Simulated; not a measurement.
# P2H4+ (doublet): one geometry, many settings

Aim: run P2H4+ (doublet) at one geometry under a spread of methods and options, and see what each costs and gives.

The runs use an electronic-structure code, Gaussian basis; the settings change from run to run.

27 further runs of the same task are left out: 4 for a known fault of the program, 6 that didn't finish, 17 set aside as unsound or not needed.

## Step 1: The system

The geometry is a PBE0/def2-TZVP stationary point (not a proven minimum) of the parent state, kept for this charge and spin.

6 atoms, charge 1, spin multiplicity 2.

Atoms are counted from 1 here; the program's logs count them from 0.

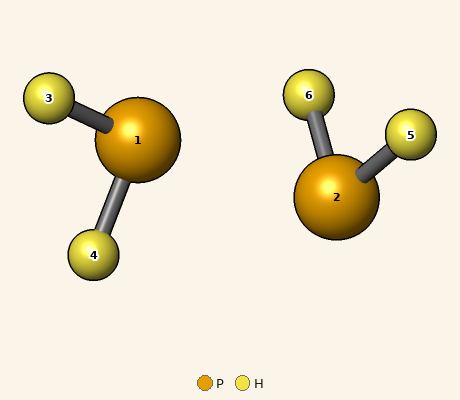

The geometry (phosphorus amber, hydrogen yellow); atoms are numbered from 1 in the order of the file.

As a file:

```xyz
6

P     0.00041    0.07549    1.48226
P    -0.00110   -0.10095   -1.53075
H     0.00141    0.33622    2.89076
H    -0.00270   -1.33087    1.67393
H     1.03315    0.87571   -1.53683
H    -1.01072    0.90114   -1.53766
```

## Step 2: MP2 on UHF/cc-pVDZ

in.yaml

```yaml
crystal:
  periodic: [false, false, false]
  atoms:
    - {symbol: P, position_ang: [0.000410, 0.075491, 1.482258]}
    - {symbol: P, position_ang: [-0.001097, -0.100946, -1.530751]}
    - {symbol: H, position_ang: [0.001413, 0.336220, 2.890757]}
    - {symbol: H, position_ang: [-0.002702, -1.330867, 1.673933]}
    - {symbol: H, position_ang: [1.033146, 0.875712, -1.536829]}
    - {symbol: H, position_ang: [-1.010723, 0.901145, -1.537658]}
basis:
  gaussian: {orbitals: cc-pVDZ}
total_charge: 1
magnetization: {spin_polarized: true, initial_magnetization: 1}
correlation: {method: mp2, electrons: outside_noble_gas}
output: {forces: true}
```

Started as:

```sh
$ dft run in.yaml --threads 1 --pin off --events-out ev --progress --plain --max-ram 2393MiB
```

What it wrote, cut to the lines that bear on the results:

```text
Functional definition: HF
  name "HF"
  cite "Fock, Z. Phys. 61, 126 (1930) doi:10.1007/BF01340294"
  parent pbe
[...]
561 factors; integrals over basis functions are off by at most 1.4e-3 eV
[...]
mean field -18597.37497786 eV, -683.4409246828 hartree, gradient 2.8e-6 eV, S^2 0.939301; 6 other end points of the search recorded, 0 dependent functions left out
10 core orbitals not correlated: weight in the atoms' cores, before any rotation towards them, 1.000 or more for the frozen orbitals, at most 0.000 for the correlated occupied ones
reference -18597.37497786 eV, -683.4409246828 hartree; 7, 6 occupied and 39, 40 virtual orbitals, 561 factors
second order -5.75394365 eV of doubles, -0.00000000 eV of singles
[...]
Total energy: -18603.12892150 eV, -683.6523782116 hartree
Atom 0 at     0.000410     0.075491     1.482258 Å, force    -0.002336    -1.196924    -0.772681 eV/Å
Atom 1 at    -0.001097    -0.100946    -1.530751 Å, force    -0.002658     0.133340     1.536769 eV/Å
Atom 2 at     0.001413     0.336220     2.890757 Å, force     0.001444     0.757369    -0.448936 eV/Å
Atom 3 at    -0.002702    -1.330867     1.673933 Å, force    -0.000243     0.017898    -0.199285 eV/Å
Atom 4 at     1.033146     0.875712    -1.536829 Å, force     0.070405     0.143626    -0.056957 eV/Å
Atom 5 at    -1.010723     0.901145    -1.537658 Å, force    -0.066613     0.144692    -0.058911 eV/Å
Dipole moment:     0.002541     0.159129    -0.291536 e Å
```

Wall time 7 s (1 thread of Intel Xeon at 2.50GHz, shared host).

From the report: ⟨S²⟩ of the determinant 0.939 (pure doublet: 0.75).

## Step 3: MP2 on ROHF/def2-SVP

Changes to in.yaml since step 2:

```diff
@@ -10,6 +10,8 @@
 basis:
-  gaussian: {orbitals: cc-pVDZ}
+  gaussian: {orbitals: def2-SVP}
 total_charge: 1
-magnetization: {spin_polarized: true, initial_magnetization: 1}
+magnetization: {spin_polarized: false, initial_magnetization: 1}
 correlation: {method: mp2, electrons: outside_noble_gas}
+accuracy: high
+scf: {lower_state_search: off}
 output: {forces: true}
```

Launched as before.

What it wrote, cut to the lines that bear on the results:

```text
Functional definition: HF
  name "HF"
  cite "Fock, Z. Phys. 61, 126 (1930) doi:10.1007/BF01340294"
  parent pbe
[...]
1114 factors; integrals over basis functions are off by at most 7.6e-9 eV
[...]
mean field -18591.30178583 eV, -683.2177389923 hartree, gradient 1.8e-8 eV, S^2 0.750000; 0 other end points of the search recorded, 0 dependent functions left out
10 core orbitals not correlated: weight in the atoms' cores, before any rotation towards them, 1.000 or more for the frozen orbitals, at most 0.000 for the correlated occupied ones
reference -18591.30178583 eV, -683.2177389923 hartree; 7, 6 occupied and 39, 40 virtual orbitals, 1114 factors
second order -5.85704020 eV of doubles, -0.07833482 eV of singles
[...]
Total energy: -18597.23716086 eV, -683.4358600013 hartree
Atom 0 at     0.000410     0.075491     1.482258 Å, force    -0.003468    -1.377131    -0.485732 eV/Å
Atom 1 at    -0.001097    -0.100946    -1.530751 Å, force     0.004120     0.674662     1.546680 eV/Å
Atom 2 at     0.001413     0.336220     2.890757 Å, force     0.001497     0.720326    -0.611703 eV/Å
Atom 3 at    -0.002702    -1.330867     1.673933 Å, force     0.000295     0.205477    -0.222218 eV/Å
Atom 4 at     1.033146     0.875712    -1.536829 Å, force    -0.009219    -0.111270    -0.112619 eV/Å
Atom 5 at    -1.010723     0.901145    -1.537658 Å, force     0.006776    -0.112064    -0.114407 eV/Å
Dipole moment:     0.002372     0.141226    -0.311902 e Å
Checks for a lower state left out: starts, cluster_reference, orbital_swaps, neighbouring_geometries, increment
```

It took 6 s on 1 thread of Intel Xeon at 2.50GHz, shared host.

## Step 4: HF/cc-pVDZ

Changes to in.yaml since step 3:

```diff
@@ -10,8 +10,6 @@
 basis:
-  gaussian: {orbitals: def2-SVP}
+  gaussian: {orbitals: cc-pVDZ}
 total_charge: 1
-magnetization: {spin_polarized: false, initial_magnetization: 1}
-correlation: {method: mp2, electrons: outside_noble_gas}
-accuracy: high
-scf: {lower_state_search: off}
-output: {forces: true}
+magnetization: {spin_polarized: true, initial_magnetization: 1}
+hamiltonian: {xc: hf, pseudopotentials: {relativity: scalar}}
+output: {orbitals: {seedname: orbitals}}
```

Same command.

What it wrote, cut to the lines that bear on the results:

```text
Functional definition: HF
  name "HF"
  cite "Fock, Z. Phys. 61, 126 (1930) doi:10.1007/BF01340294"
  parent pbe
[...]
561 factors; integrals over basis functions are off by at most 1.4e-3 eV
[...]
mean field -18637.04892238 eV, -684.8989152519 hartree, gradient 2.1e-5 eV, S^2 0.932568; 3 other end points of the search recorded, 0 dependent functions left out
reference -18637.04892238 eV, -684.8989152519 hartree; 17, 16 occupied and 39, 40 virtual orbitals, 561 factors
Total energy: -18637.04892238 eV, -684.8989152519 hartree
Relativity: scalar
```

Run time: 6 s. Hardware: 1 thread of Intel Xeon at 2.50GHz, shared host.

From the report: ⟨S²⟩ of the determinant 0.933 (pure doublet: 0.75).

## Step 5: CCSD(T)/cc-pVDZ

Changes to in.yaml since step 4:

```diff
@@ -13,3 +13,3 @@
 magnetization: {spin_polarized: true, initial_magnetization: 1}
-hamiltonian: {xc: hf, pseudopotentials: {relativity: scalar}}
-output: {orbitals: {seedname: orbitals}}
+hamiltonian: {xc: {name: PBE}}
+correlation: {method: ccsd_t, electrons: outside_noble_gas}
```

Same command.

What it wrote, cut to the lines that bear on the results:

```text
Functional definition: PBE
  name "PBE"
  cite "Perdew, Burke & Ernzerhof, Phys. Rev. Lett. 77, 3865 (1996) doi:10.1103/PhysRevLett.77.3865"
  parent pbe
[...]
561 factors; integrals over basis functions are off by at most 1.4e-3 eV
[...]
mean field -18622.79683373 eV, -684.3751606547 hartree, gradient 1.2e-6 eV, S^2 0.769471; 6 other end points of the search recorded, 0 dependent functions left out
10 core orbitals not correlated: weight in the atoms' cores, before any rotation towards them, 1.000 or more for the frozen orbitals, at most 0.000 for the correlated occupied ones
reference -18596.57125737 eV, -683.4113884996 hartree; 7, 6 occupied and 39, 40 virtual orbitals, 561 factors
second order -6.37998407 eV of doubles, -0.46102988 eV of singles
cycle   1  -7.47577018 eV  change   -6.5e-1 eV  update   9.4e-2
[...]
cycle  15  -7.87051599 eV  change    2.0e-6 eV  update   5.6e-6
perturbative correction -0.24093157 eV, -0.0088540721 hartree
Total energy: -18604.68270493 eV, -683.7094786992 hartree
```

Run time: 11 s. Hardware: 1 thread of Intel Xeon at 2.50GHz, shared host.

From the report: ⟨S²⟩ of the determinant 0.769 (pure doublet: 0.75); correlation -8.1114 eV; T1 0.027; largest double amplitude 0.09. The orbitals are Kohn-Sham ones, so correlation energy and T1 don't compare with those on Hartree-Fock orbitals.

## Step 6: CCSD/def2-mTZVP

Changes to in.yaml since step 5:

```diff
@@ -10,6 +10,7 @@
 basis:
-  gaussian: {orbitals: cc-pVDZ}
+  gaussian: {orbitals: def2-mTZVP}
 total_charge: 1
 magnetization: {spin_polarized: true, initial_magnetization: 1}
-hamiltonian: {xc: {name: PBE}}
-correlation: {method: ccsd_t, electrons: outside_noble_gas}
+hamiltonian: {xc: {name: r2SCAN}}
+correlation: {method: ccsd, electrons: outside_noble_gas}
+scf: {lower_state_search: light}
```

Same command.

What it wrote, cut to the lines that bear on the results:

```text
Functional definition: r2SCAN
  name "r2SCAN"
  cite "Furness, Kaplan, Ning, Perdew & Sun, J. Phys. Chem. Lett. 11, 8208 (2020) doi:10.1021/acs.jpclett.0c02405"
  cite "Furness, Kaplan, Ning, Perdew & Sun, J. Phys. Chem. Lett. 11, 9248 (2020) doi:10.1021/acs.jpclett.0c03077"
  parent r2scan
[...]
494 factors; integrals over basis functions are off by at most 8.9e-4 eV
[...]
mean field -18630.03123136 eV, -684.6410198637 hartree, gradient 3.1e-6 eV, S^2 0.803594; 4 other end points of the search recorded, 0 dependent functions left out
10 core orbitals not correlated: weight in the atoms' cores, before any rotation towards them, 1.000 or more for the frozen orbitals, at most 0.000 for the correlated occupied ones
reference -18596.58636815 eV, -683.4119438107 hartree; 7, 6 occupied and 39, 40 virtual orbitals, 494 factors
second order -5.38198933 eV of doubles, -0.33369010 eV of singles
cycle   1  -6.29143357 eV  change   -5.9e-1 eV  update   9.0e-2
[...]
cycle  15  -6.70170161 eV  change    7.2e-6 eV  update   5.6e-6
Total energy: -18603.28806977 eV, -683.6582268025 hartree
```

It took 14 s on 1 thread of Intel Xeon at 2.50GHz, shared host.

From the report: ⟨S²⟩ of the determinant 0.804 (pure doublet: 0.75); correlation -6.7017 eV; T1 0.024; largest double amplitude 0.08. The orbitals are Kohn-Sham ones, so correlation energy and T1 don't compare with those on Hartree-Fock orbitals.

## Step 7: MP2 on UHF/cc-pVDZ

Changes to in.yaml since step 6:

```diff
@@ -10,7 +10,6 @@
 basis:
-  gaussian: {orbitals: def2-mTZVP}
+  gaussian: {orbitals: cc-pVDZ}
 total_charge: 1
 magnetization: {spin_polarized: true, initial_magnetization: 1}
-hamiltonian: {xc: {name: r2SCAN}}
-correlation: {method: ccsd, electrons: outside_noble_gas}
+correlation: {method: mp2, electrons: outside_noble_gas}
 scf: {lower_state_search: light}
```

Same command.

What it wrote, cut to the lines that bear on the results:

```text
Functional definition: HF
  name "HF"
  cite "Fock, Z. Phys. 61, 126 (1930) doi:10.1007/BF01340294"
  parent pbe
[...]
561 factors; integrals over basis functions are off by at most 1.4e-3 eV
[...]
mean field -18597.37497786 eV, -683.4409246828 hartree, gradient 2.8e-6 eV, S^2 0.939301; 6 other end points of the search recorded, 0 dependent functions left out
10 core orbitals not correlated: weight in the atoms' cores, before any rotation towards them, 1.000 or more for the frozen orbitals, at most 0.000 for the correlated occupied ones
reference -18597.37497786 eV, -683.4409246828 hartree; 7, 6 occupied and 39, 40 virtual orbitals, 561 factors
second order -5.75394365 eV of doubles, -0.00000000 eV of singles
Total energy: -18603.12892150 eV, -683.6523782116 hartree
```

It took 5 s on 1 thread of Intel Xeon at 2.50GHz, shared host.

From the report: ⟨S²⟩ of the determinant 0.939 (pure doublet: 0.75).

## Step 8: The runs in one table

Where basis and cores are those of an earlier UCCSDT(Q)/cc-pVDZ run (-18604.8809 eV), and the state is the same kind, the miss against it is given.

| level | correlated | functions | energy (eV) | from UCCSDT(Q) (meV) | time |
| --- | --- | --- | --- | --- | --- |
| MP2 on UHF/cc-pVDZ | outside noble gas | 56 | -18603.1289 | 1751.9 | 7 s |
| MP2 on ROHF/def2-SVP | outside noble gas | 56 | -18597.2372 |  | 6 s |
| HF/cc-pVDZ (relativity set) |  | 56 | -18637.0489 |  | 6 s |
| CCSD(T)/cc-pVDZ (on PBE orbitals) | outside noble gas | 56 | -18604.6827 | 198.2 | 11 s |
| CCSD/def2-mTZVP (on r2SCAN orbitals) | outside noble gas | 56 | -18603.2881 |  | 14 s |
| MP2 on UHF/cc-pVDZ | outside noble gas | 56 | -18603.1289 | 1751.9 | 5 s |

## Step 9: What came out

| quantity | value |
| --- | --- |
| runs | 6 |
| quickest | MP2 on UHF/cc-pVDZ, 5 s |
| slowest | CCSD/def2-mTZVP (on r2SCAN orbitals), 14 s |

What this shows: Total energies in different bases, with other cores or another treatment of relativity can't be set against each other. CCSD/def2-mTZVP (on r2SCAN orbitals) took 3 times as long as MP2 on UHF/cc-pVDZ; the jobs differ in more than the method. Among the correlated runs with a miss given, it spans +198 to +1752 meV. Cores frozen from Kohn-Sham orbitals shift the total energy.
